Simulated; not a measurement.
# P_i (6-fold void) in BP (F-43m), charge −3

One charge state (−3) of a self-interstitial in BP (F-43m), run in a cell of 54 host atoms with 1 P put in.

Calculated with an electronic-structure code; plane-wave PAW DFT, r2SCAN; relaxation and single points of a defect supercell at fixed charge in a uniform background.

## 1. Set-up

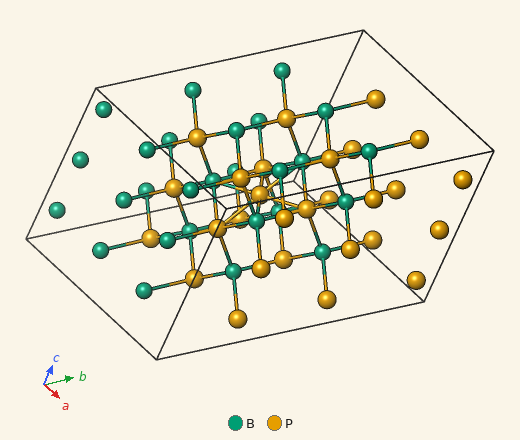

The cell as given, slightly off an axis (boron teal, phosphorus orange). Bonds to atoms that aren't drawn are left out.

The cell holds 55 atoms: 27 B and 28 P. Its edges and angles: a = 9.623 Å, b = 9.623 Å, c = 9.623 Å, α = 60.0°, β = 60.0°, γ = 60.0°. It derives from BP (space group F-43m). Nearest the centre at fractional (0.792, 0.125, 0.292): P55 at 0.00 Å, P38 at 1.88 Å, B3 at 1.88 Å, B45 at 1.88 Å, P50 at 1.88 Å, P20 at 1.88 Å, B39 at 1.88 Å, P52 at 2.95 Å. The cell carries charge −3.

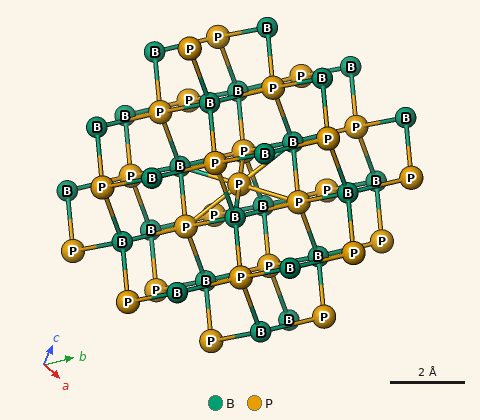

The atoms within 5 Å of the centre.

As a file:

```xyz
55
Lattice="0.0000 6.8046 6.8046 6.8046 0.0000 6.8046 6.8046 6.8046 0.0000" Properties=species:S:1:pos:R:3 pbc="T T T"
B     0.0000    0.0000    0.0000
P     3.4023    3.4023    3.4023
B     2.2682    2.2682    0.0000
P     5.6705    5.6705    3.4023
B     4.5364    4.5364    0.0000
P     7.9386    7.9386    3.4023
B     2.2682    0.0000    2.2682
P     5.6705    3.4023    5.6705
B     4.5364    2.2682    2.2682
P     7.9386    5.6705    5.6705
B     6.8046    4.5364    2.2682
P    10.2068    7.9386    5.6705
B     4.5364    0.0000    4.5364
P     7.9386    3.4023    7.9386
B     6.8046    2.2682    4.5364
P    10.2068    5.6705    7.9386
B     9.0727    4.5364    4.5364
P    12.4750    7.9386    7.9386
B     0.0000    2.2682    2.2682
P     3.4023    5.6705    5.6705
B     2.2682    4.5364    2.2682
P     5.6705    7.9386    5.6705
B     4.5364    6.8046    2.2682
P     7.9386   10.2068    5.6705
B     2.2682    2.2682    4.5364
P     5.6705    5.6705    7.9386
B     4.5364    4.5364    4.5364
P     7.9386    7.9386    7.9386
B     6.8046    6.8046    4.5364
P    10.2068   10.2068    7.9386
B     4.5364    2.2682    6.8046
P     7.9386    5.6705   10.2068
B     6.8046    4.5364    6.8046
P    10.2068    7.9386   10.2068
B     9.0727    6.8046    6.8046
P    12.4750   10.2068   10.2068
B     0.0000    4.5364    4.5364
P     3.4023    7.9386    7.9386
B     2.2682    6.8046    4.5364
P     5.6705   10.2068    7.9386
B     4.5364    9.0727    4.5364
P     7.9386   12.4750    7.9386
B     2.2682    4.5364    6.8046
P     5.6705    7.9386   10.2068
B     4.5364    6.8046    6.8046
P     7.9386   10.2068   10.2068
B     6.8046    9.0727    6.8046
P    10.2068   12.4750   10.2068
B     4.5364    4.5364    9.0727
P     7.9386    7.9386   12.4750
B     6.8046    6.8046    9.0727
P    10.2068   10.2068   12.4750
B     9.0727    9.0727    9.0727
P    12.4750   12.4750   12.4750
P     2.8352    7.3716    6.2375
```

Screening for the image-charge correction: ε∞ = 9.31, ε0 = 9.42, computed on the host (DFPT, PBEsol, on the r2SCAN cell), and a cell off the functional's own equilibrium shifts the ionic part.

The cell's shortest repeat is 9.6 Å.

The run is spin-polarised, with the moment locked to 2 μB.

## 2. Relaxing the atoms, r2SCAN

Each atom starts 0.05 Å or so off its site in a random direction: a symmetric start keeps its symmetry, and would miss off-centre moves and Jahn–Teller distortions. Forces are taken on a 2×2×2 shifted mesh. The cell holds 3 electrons more than the neutral one, with a uniform background that keeps it neutral on the whole. The moment is locked at 2 μB to get this spin state; other moments, where tried, are runs of their own.

The input, qm3_M2.relax/input.yaml:

```yaml
crystal:
  lattice:
    - [0.0, 2.26818541, 2.26818541]
    - [2.26818541, 0.0, 2.26818541]
    - [2.26818541, 2.26818541, 0.0]
  atoms:
    - { symbol: B, position: [0.0, 0.0, 0.0] }
    - { symbol: P, position: [0.75, 0.75, 0.75] }
  supercell: [3, 3, 3]
  defects:
    - { interstitial: { symbol: P, position: [0.791667, 0.125, 0.291667] } }
total_charge: -3
basis:
  ecutwfc: 500
  xc_grid: 2
hamiltonian:
  xc: r2scan
  pseudopotentials: { kind: paw, paw: { folder: soft_1 } }
kpoints:
  mp_grid: { grid: [2, 2, 2], shift: [0.5, 0.5, 0.5] }
magnetization:
  spin_polarized: true
  initial_magnetization: 2
  spin_locking: { lock_magnetization: hard }
scf:
  occupations: { method: fixed }
  max_iter: 100
output:
  forces: true
  charged_corrections: { epsilon: 9.31, static_epsilon: 9.42 }
relax:
  f_tol: 0.02
  max_steps: 80
  random_displacement: { amplitude: 0.05, seed: 9552 }
checkpoint:
  write: "../qm3_M2.relax.run"
  compress: false
  write_wavefunctions: true
  write_every: 100000
```

On the command line:

```sh
dft run input.yaml --threads 4 --pin off --max-ram 7536MiB --backend cpu --events-out ev --progress --plain --runs-dir out
```

Numbers of over 12 decimals in the logs are rounded to 6 here.

Log:

```text
[... repeated set-up lines and file paths are left out, and long positions are rounded to six places ...]
Warning: This run holds its total moment fixed (magnetization.spin_locking.lock_magnetization: hard) and mixes its density by anderson or broyden (scf.mixing.algorithm, typed or taken by auto). [...]
Engine: dft, x86_64-unknown-linux-gnu
Pseudopotentials: kind: paw
Pseudopotential: B, paw, valence charge 3, recommended cutoff 500 eV (meta_gga), soft_1/B.paw
Pseudopotential: P, paw, valence charge 5, recommended cutoff 500 eV (meta_gga), soft_1/P.paw
Functional definition: r2SCAN
  parameter k0 = 0.174
  parameter k1 = 0.065
  parameter a1 = 4.9479
  exchange = r2scan_x(k0 = k0, k1 = k1, a1 = a1)
  correlation = r2scan_c
Crystal: 55 atoms, lattice volume = 630.129 Å³
Basis set: ecut = 500 eV, 16049 PW (Γ), exchange–correlation on 144×144×144 points (8 copies of the dense FFT grid, shifted against one another)
Bands: 168, of which v1, the nominal top of the filled ones, is band 112 counted from 1 (111 counted from 0)
Symmetry: 1 space group operations
k-points: 4 of 8 (time reversal used)
Non-local potential: B, projectors of the file, l = 0: 2, l = 1: 2, l = 2: 1
Non-local potential: P, projectors of the file, l = 0: 2, l = 1: 2, l = 2: 1
PAW form: soft (Blöchl's): semilocal exchange-correlation on the pseudo side does not see the compensation charge
PAW frozen core: B, regenerated for the run's functional (the file was generated under x = pbe(κ = 0.804, μ = 0.219515), c = pbe(β = 0.066725))
PAW frozen core: P, regenerated for the run's functional (the file was generated under x = pbe(κ = 0.804, μ = 0.219515), c = pbe(β = 0.066725))
PAW one-centre angular grid: B, 302 points (default); XC on 223 of its mesh's 2233 points in the sphere
PAW one-centre angular grid: P, 302 points (default); XC on 160 Gauss nodes
Initial density: superposition of atomic densities (chi_scale 0.1, normalization cell)
Starting moments: Σ|m| = 2 μB on 55 of 55 sites
Initial wavefunctions: pseudopotential atomic-orbital guess
Functional: x = r2scan, c = r2scan; τ floored in thin density (d = 2e-4 eV/Å³)
SCF iter   1: F=—  HF=-25470.756277 eV  |F-HF|=—  |Δ(HF+E_count)|=         —  Δρ=4.25e-2 (↑4.25e-2 ↓4.24e-2)  dr2=5.10e1  dr2_τ=1.59e0  dr2_m=3.12e-2  M=2.000 μB ∫|m|=2.000 μB  β_m=1.20  ethr=3.10e-3  ⟨swp⟩=6.8  Hψ=5207  notcnv=0  defer=414
preconditioner: auto → Resta (q_TF=auto, 2.296 Å⁻¹)  ε∞=4.5  [insulator: Δε(μ)=0.093 eV  Ē_g=11.762 eV  n_scr=136 (ndim 8)  ℏωp=22.1 eV  f_vac=0.000  ε∞_Penn≈4.5]
spin=Collinear: Resta preconditioning applied to the charge; magnetization (m = ρ↑ − ρ↓) channel mixes plain (no charge-response kernel on spin).
SCF iter   2: F=—  HF=-25464.425432 eV  |F-HF|=—  |Δ(HF+E_count)|=    6.33e0  Δρ=2.90e-2 (↑2.90e-2 ↓2.87e-2)  dr2=2.14e1  dr2_τ=4.86e-2  dr2_m=3.62e-3  M=2.000 μB ∫|m|=2.015 μB  β_m=1.20  ethr=3.10e-3  ⟨swp⟩=2.9  Hψ=2143  notcnv=0  defer=424  κ⁻¹=1.0e0(r=1)
SCF iter   3: F=—  HF=-25461.278870 eV  |F-HF|=—  |Δ(HF+E_count)|=    3.15e0  Δρ=1.13e-2 (↑1.12e-2 ↓1.13e-2)  dr2=2.96e0  dr2_τ=1.25e-2  dr2_m=4.07e-3  M=2.000 μB ∫|m|=2.051 μB  β_m=1.20  ethr=3.10e-3  ⟨swp⟩=3.1  Hψ=1921  notcnv=0  defer=423  κ⁻¹=7.0e-2(r=2)
SCF iter   4: F=—  HF=-25461.084651 eV  |F-HF|=—  |Δ(HF+E_count)|=   1.94e-1  Δρ=5.22e-3 (↑5.22e-3 ↓5.15e-3)  dr2=6.75e-1  dr2_τ=2.58e-3  dr2_m=5.51e-4  M=2.000 μB ∫|m|=2.037 μB  β_m=1.20  ethr=1.32e-3  ⟨swp⟩=3.0  Hψ=2093  notcnv=0  defer=429  κ⁻¹=1.4e-2(r=3)
SCF iter   5: F=—  HF=-25461.060066 eV  |F-HF|=—  |Δ(HF+E_count)|=   2.46e-2  Δρ=1.95e-3 (↑1.90e-3 ↓1.95e-3)  dr2=1.07e-1  dr2_τ=2.78e-4  dr2_m=2.25e-4  M=2.000 μB ∫|m|=2.028 μB  β_m=1.20  ethr=3.01e-4  ⟨swp⟩=4.0  Hψ=2008  notcnv=0  defer=432  κ⁻¹=1.5e-3(r=4)
SCF iter   6: F=—  HF=-25461.064752 eV  |F-HF|=—  |Δ(HF+E_count)|=   4.69e-3  Δρ=6.29e-4 (↑6.29e-4 ↓6.28e-4)  dr2=5.94e-3  dr2_τ=1.13e-4  dr2_m=8.82e-5  M=2.000 μB ∫|m|=2.032 μB  β_m=1.20  ethr=4.77e-5  ⟨swp⟩=3.9  Hψ=1998  notcnv=0  defer=432  κ⁻¹=1.1e-4(r=5)
SCF iter   7: F=—  HF=-25461.066648 eV  |F-HF|=—  |Δ(HF+E_count)|=   1.90e-3  Δρ=3.80e-4 (↑3.76e-4 ↓3.80e-4)  dr2=1.80e-3  dr2_τ=5.92e-5  dr2_m=4.79e-6  M=2.000 μB ∫|m|=2.031 μB  β_m=1.20  ethr=2.65e-6  ⟨swp⟩=2.4  Hψ=2130  notcnv=0  defer=432  κ⁻¹=3.1e-5(r=6)
SCF iter   8: F=—  HF=-25461.067571 eV  |F-HF|=—  |Δ(HF+E_count)|=   9.22e-4  Δρ=1.44e-4 (↑1.44e-4 ↓1.44e-4)  dr2=2.69e-4  dr2_τ=7.15e-6  dr2_m=5.23e-6  M=2.000 μB ∫|m|=2.030 μB  β_m=1.20  ethr=8.02e-7  ⟨swp⟩=2.0  Hψ=1903  notcnv=0  defer=432  κ⁻¹=6.1e-6(r=7)
SCF iter   9: F=—  HF=-25461.067742 eV  |F-HF|=—  |Δ(HF+E_count)|=   1.71e-4  Δρ=4.59e-5 (↑4.38e-5 ↓4.59e-5)  dr2=3.69e-5  dr2_τ=2.61e-7  dr2_m=9.29e-7  M=2.000 μB ∫|m|=2.031 μB  β_m=1.20  ethr=1.20e-7  ⟨swp⟩=2.1  Hψ=1851  notcnv=0  defer=432  κ⁻¹=1.7e-6(r=8)
SCF iter  10: F=—  HF=-25461.067760 eV  |F-HF|=—  |Δ(HF+E_count)|=   1.81e-5  Δρ=1.58e-5 (↑1.52e-5 ↓1.58e-5)  dr2=4.22e-6  dr2_τ=8.47e-8  dr2_m=2.14e-7  M=2.000 μB ∫|m|=2.031 μB  β_m=1.20  ethr=4.46e-9  ⟨swp⟩=6.0  Hψ=4283  notcnv=0  κ⁻¹=3.9e-7(r=8)
SCF iter  11: F=-25461.067759 eV  HF=-25461.067760 eV  |F-HF|=9.76e-7  |Δ(HF+E_count)|=   5.38e-7  Δρ=6.75e-6 (↑6.51e-6 ↓6.75e-6)  dr2=7.24e-7  dr2_τ=4.19e-8  dr2_m=1.72e-8  M=2.000 μB ∫|m|=2.031 μB  ethr=1.89e-9  ⟨swp⟩=4.8  Hψ=3231  notcnv=0
SCF 1 converged in 11 iterations: F = -25461.067759 eV  dr2 = 7.24e-7
  greatest PAW one-centre occupation: 0.840 electrons in one spin orbital (limit 2), on the P atom at site 54 (counted from 0), in its partial waves of l = 0
relax step   1: F+E_penalty+E_count = -25461.06775864 eV  Δ(F+E_penalty+E_count) = +0.000e0 eV  max|allowed force component| = 9.966e0 eV/Å  Δτ_max = 0.0000 Å  (11 SCF iters, dr2 threshold 1.00e-5 eV, accepted)
[... the SCF cycles and remarks between the steps are left out from here to the last step ...]
relax step   2: F+E_penalty+E_count = -25464.84598879 eV  Δ(F+E_penalty+E_count) = -3.778e0 eV  max|allowed force component| = 4.280e0 eV/Å  Δτ_max = 0.1597 Å  (8 SCF iters, dr2 threshold 1.00e-4 eV, accepted)
relax step   3: F+E_penalty+E_count = -25466.41042915 eV  Δ(F+E_penalty+E_count) = -1.564e0 eV  max|allowed force component| = 1.191e0 eV/Å  Δτ_max = 0.2000 Å  (8 SCF iters, dr2 threshold 1.00e-4 eV, accepted)
relax step   4: F+E_penalty+E_count = -25467.07938114 eV  Δ(F+E_penalty+E_count) = -6.690e-1 eV  max|allowed force component| = 2.091e0 eV/Å  Δτ_max = 0.2000 Å  (8 SCF iters, dr2 threshold 1.00e-4 eV, accepted)
[...]
SCF iter   3: F=—  HF=-25468.227414 eV  |F-HF|=—  |Δ(HF+E_count)|=   1.30e-5  Δρ=4.06e-5 (↑4.02e-5 ↓4.06e-5)  dr2=2.80e-5  dr2_τ=7.75e-8  dr2_m=4.18e-8  M=2.000 μB ∫|m|=2.020 μB  β_m=1.20  ethr=6.96e-8  ⟨swp⟩=3.0  Hψ=1740  notcnv=0  defer=430  κ⁻¹=2.1e-1(r=2)
SCF iter   4: F=—  HF=-25468.227196 eV  |F-HF|=—  |Δ(HF+E_count)|=   2.18e-4  Δρ=1.43e-5 (↑1.41e-5 ↓1.43e-5)  dr2=4.77e-6  dr2_τ=9.78e-9  dr2_m=2.18e-8  M=2.000 μB ∫|m|=2.020 μB  β_m=1.20  ethr=1.25e-8  ⟨swp⟩=3.0  Hψ=1877  notcnv=0  defer=429  κ⁻¹=9.3e-3(r=3)
SCF iter   5: F=—  HF=-25468.227196 eV  |F-HF|=—  |Δ(HF+E_count)|=   3.38e-7  Δρ=4.10e-6 (↑4.02e-6 ↓4.10e-6)  dr2=2.82e-7  dr2_τ=1.42e-9  dr2_m=1.58e-8  M=2.000 μB ∫|m|=2.020 μB  β_m=1.20  ethr=2.13e-9  ⟨swp⟩=2.0  Hψ=1841  notcnv=0  defer=429  κ⁻¹=8.2e-4(r=4)
SCF iter   6: F=—  HF=-25468.227196 eV  |F-HF|=—  |Δ(HF+E_count)|=   1.63e-7  Δρ=2.23e-6 (↑2.23e-6 ↓2.19e-6)  dr2=1.14e-7  dr2_τ=3.62e-10  dr2_m=9.40e-10  M=2.000 μB ∫|m|=2.020 μB  β_m=1.20  ethr=4.46e-11  ⟨swp⟩=5.2  Hψ=3896  notcnv=0  κ⁻¹=2.6e-4(r=5)
SCF iter   7: F=—  HF=-25468.227196 eV  |F-HF|=—  |Δ(HF+E_count)|=   2.22e-8  Δρ=1.19e-6 (↑1.14e-6 ↓1.19e-6)  dr2=2.86e-8  dr2_τ=1.42e-10  dr2_m=3.52e-10  M=2.000 μB ∫|m|=2.020 μB  β_m=1.20  ethr=4.46e-11  ⟨swp⟩=4.6  Hψ=3273  notcnv=0  κ⁻¹=1.4e-4(r=6)
SCF iter   8: F=-25468.227196 eV  HF=-25468.227196 eV  |F-HF|=4.33e-10  |Δ(HF+E_count)|=   1.16e-8  Δρ=3.93e-7 (↑3.93e-7 ↓3.82e-7)  dr2=3.47e-9  dr2_τ=2.21e-11  dr2_m=9.74e-11  M=2.000 μB ∫|m|=2.020 μB  ethr=1.28e-11  ⟨swp⟩=3.8  Hψ=2891  notcnv=0
SCF 11 converged in 8 iterations: F = -25468.227196 eV  dr2 = 3.47e-9
relax step  11: F+E_penalty+E_count = -25468.22719642 eV  Δ(F+E_penalty+E_count) = -6.106e-4 eV  max|allowed force component| = 4.218e-3 eV/Å  Δτ_max = 0.0057 Å  (8 SCF iters, accepted)
NSCF: frozen V_eff on 4 k-points
the band table was solved once a step of the walk had ended and its energy, with any forces and stress, was formed, with the checks that follow a solve (8166 applications of the Hamiltonian). They found nothing against the state; [...]
iter 1 solved again at ethr=1.56e-12 eV; its pass at ethr=3.10e-3 eV (dr2=3.49e-9 eV) is discarded
SCF iter   1: F=—  HF=-25468.227196 eV  |F-HF|=—  |Δ(HF+E_count)|=         —  Δρ=3.92e-7 (↑3.92e-7 ↓3.82e-7)  dr2=3.50e-9  dr2_τ=2.21e-11  dr2_m=9.77e-11  M=2.000 μB ∫|m|=2.020 μB  β_m=1.20  ethr=1.56e-12  ⟨swp⟩=2.5  Hψ=4657  notcnv=0
SCF iter   2: F=-25468.227196 eV  HF=-25468.227196 eV  |F-HF|=3.89e-10  |Δ(HF+E_count)|=  7.75e-10  Δρ=2.78e-7 (↑2.76e-7 ↓2.78e-7)  dr2=1.84e-9  dr2_τ=9.94e-12  dr2_m=9.59e-12  M=2.000 μB ∫|m|=2.020 μB  ethr=1.56e-12  ⟨swp⟩=2.6  Hψ=2278  notcnv=0
SCF 12 converged in 2 iterations: F = -25468.227196 eV  dr2 = 1.84e-9
NSCF: frozen V_eff on 4 k-points
the band table was solved once a step of the walk had ended and its energy, with any forces and stress, was formed, with the checks that follow a solve (4931 applications of the Hamiltonian). They found nothing against the state; [...]
SCF converged after 2 iterations
Stability not checked: this state was not tested for a lower state beside it, because the mixer in use, unlike msr1, does not test its closes by its own steps (another_mixer; see scf.mixing.algorithm and scf.lower_state_search)
Magnetization: 2.0000 μB (113.0000 up, 111.0000 down)
Absolute magnetization: 2.0209 μB (∫|ρ↑−ρ↓|, with the PAW one-centre terms)
Spin contamination: 0.0015 ħ² per cell (⟨S²⟩ above its minimum at these occupations)
Per-site moments (μB) at R_I (Å): [(0.021650, 0.770800), (0.014751, 0.806655), (0.027818, 0.770061), [... 52 left out ...]
Free energy (F): -25468.227196 eV
Harris-Foulkes:  -25468.227196 eV  (|F-HF|=3.89e-10)
Internal energy: -25468.227196 eV  (E = F + TS)
E sigma→0 (E₀):  -25468.227196 eV
Fermi energy:    11.508936 (↑ 11.865000, ↓ 10.333883) eV
--- Per-component energies (eV) ---
  E_band       = 606.325540
  E_kinetic    = 3422.705872
  E_local      = -1675.100106  (includes V_loc(G=0)·N_el)
  E_nonlocal   = 1093.720688
  E_hartree    = 493.405044
  E_xc         = -2854.720232
  E_vxc        = -3075.231708  (∫ρ·V_xc dr)
  E_paw        = -18001.637422  (= ΣΔE_a)
  E_vpaw       = -287.203646  (= ΣTr[D̂ρ^β])
  E_aug_tail   = 0.000007  (compensation charges beyond the density's cutoff)
  E_vtau       = 140.624273  (kinetic-family band-sum trace: ∫τ·v_τ [+ j·A + Jᵃ·Aᵃ] dr)
  E_ewald      = -7943.559524
  E_core_change = -3.041523  (= ΣΔE_core)
  E_smearing   = -0.000000  (= −TS)
  E_closure    = 0.000000  (closes the sum)
  E_deformation_potential = -49.897912  (in the stress; not in F)
  Σ components = -25468.227196   (vs F -25468.227196, Δ=0.00e0)
--- Forces (eV/Å), atoms counted from 1 ---
  atom   1  B     -0.00348863    -0.00051154    -0.00091660
  atom   2  P      0.00121299    -0.00010531     0.00173428
  atom   3  B      0.00103452    -0.00060524     0.00002836
  [... 16 atoms left out ...]
  atom  20  P      0.00160489     0.00045157     0.00104656
  [... 1 atom left out ...]
  atom  22  P      0.00033021     0.00012178    -0.00062375
  [... 15 atoms left out ...]
  atom  38  P      0.00263138     0.00122446     0.00007024
  atom  39  B     -0.00054695     0.00049828    -0.00018680
  [... 1 atom left out ...]
  atom  41  B     -0.00049437     0.00004536     0.00116116
  [... 3 atoms left out ...]
  atom  45  B     -0.00256488    -0.00049956    -0.00242466
  [... 4 atoms left out ...]
  atom  50  P      0.00275541     0.00093588    -0.00281571
  [... 1 atom left out ...]
  atom  52  P      0.00097332     0.00007134    -0.00020426
  [... 2 atoms left out ...]
  atom  55  P     -0.00245634    -0.00204185    -0.00156439
  max |Σ_I F_I| component: 2.33e-3 eV/Å
--- Charged-cell corrections in eV (Makov–Payne, q = -3.000 e, ε = 9.420) ---
  F (periodic)     = -25468.227196  (uncorrected; the corrections below are reported, never added to it)
  E_corr1          = +2.317447  (monopole, q²α_M/2εL)
  F Makov-Payne    = -25465.909749  (F + E_corr1; no measured alignment; for a localised charge, not one spread in a band: unchecked)
  no potential alignment in this run, which stands beside a crystal: run the host's input off dft write-host-input, and read the two finished runs by dft place-levels (neither reads a slab, a wire or a sheet, whose cell leaves a vacuum)
--- Band table (eV; the first three rows and the last of 8) ---
  k-point 0 ↑: bands = ["-7.0448", "-6.0447", "-5.4713", "-5.3947", [... 160 left out ...] "16.6679", "16.7648", "16.8469", "16.8907"]
  k-point 1 ↑: bands = ["-6.7715", "-6.2994", "-5.9281", "-5.6737", [... 160 left out ...] "15.9524", "16.0032", "16.0414", "16.1218"]
  [... further k-points left out ...]
--- Relaxed structure (11 steps of the walk, 11 accepted, 0 SCFs on fresh bases) ---
  F+E_penalty+E_count = -25468.22719642 eV   max|allowed force component| = 4.218e-3 eV/Å
  atoms:
    - { symbol: B, position: [0.017100, -0.005263, -0.034015] }
    - { symbol: P, position: [0.245782, 0.251455, 0.252574] }
    - { symbol: B, position: [-0.009303, 0.024358, 0.357623] }
    [... 16 atoms left out ...]
    - { symbol: P, position: [0.568422, 0.258373, 0.256092] }
    [... 1 atom left out ...]
    - { symbol: P, position: [0.578226, 0.253573, 0.586700] }
    [... 15 atoms left out ...]
    - { symbol: P, position: [0.912256, 0.265220, 0.257258] }
    - { symbol: B, position: [0.638614, 0.012189, 0.347761] }
    [... 1 atom left out ...]
    - { symbol: B, position: [0.660923, 0.003360, 0.671435] }
    [... 3 atoms left out ...]
    - { symbol: B, position: [0.659549, 0.339389, 0.337896] }
    [... 4 atoms left out ...]
    - { symbol: P, position: [1.034319, 0.852275, 0.185211] }
    [... 1 atom left out ...]
    - { symbol: P, position: [0.910227, 0.921866, 0.593238] }
    [... 2 atoms left out ...]
    - { symbol: P, position: [0.845105, 0.042449, 0.266139] }
```

Elapsed: 4.7 min, on 4 threads of Intel Xeon 6975P-C (Granite Rapids), shared host; peak memory 3.7 GiB; 18 min of CPU time.

(Continued in part 2 of 2.)

[Logs are printed without paths, hosts, clocks, repeated set-up lines and the standing remarks that a program may print on its own settings, such as how far it seeks lower states.]

[Hosts, paths, dates, database ids (printed as entryN), source tags and the programs' standing remarks are cut or masked in the printed files.]

[A defect's name tells the site on which it was built; relaxed atoms can leave that site.]

[For some hosts the program warned that the k-mesh of the response run may be too coarse for force constants and the static dielectric constant; such warnings are not shown here.]
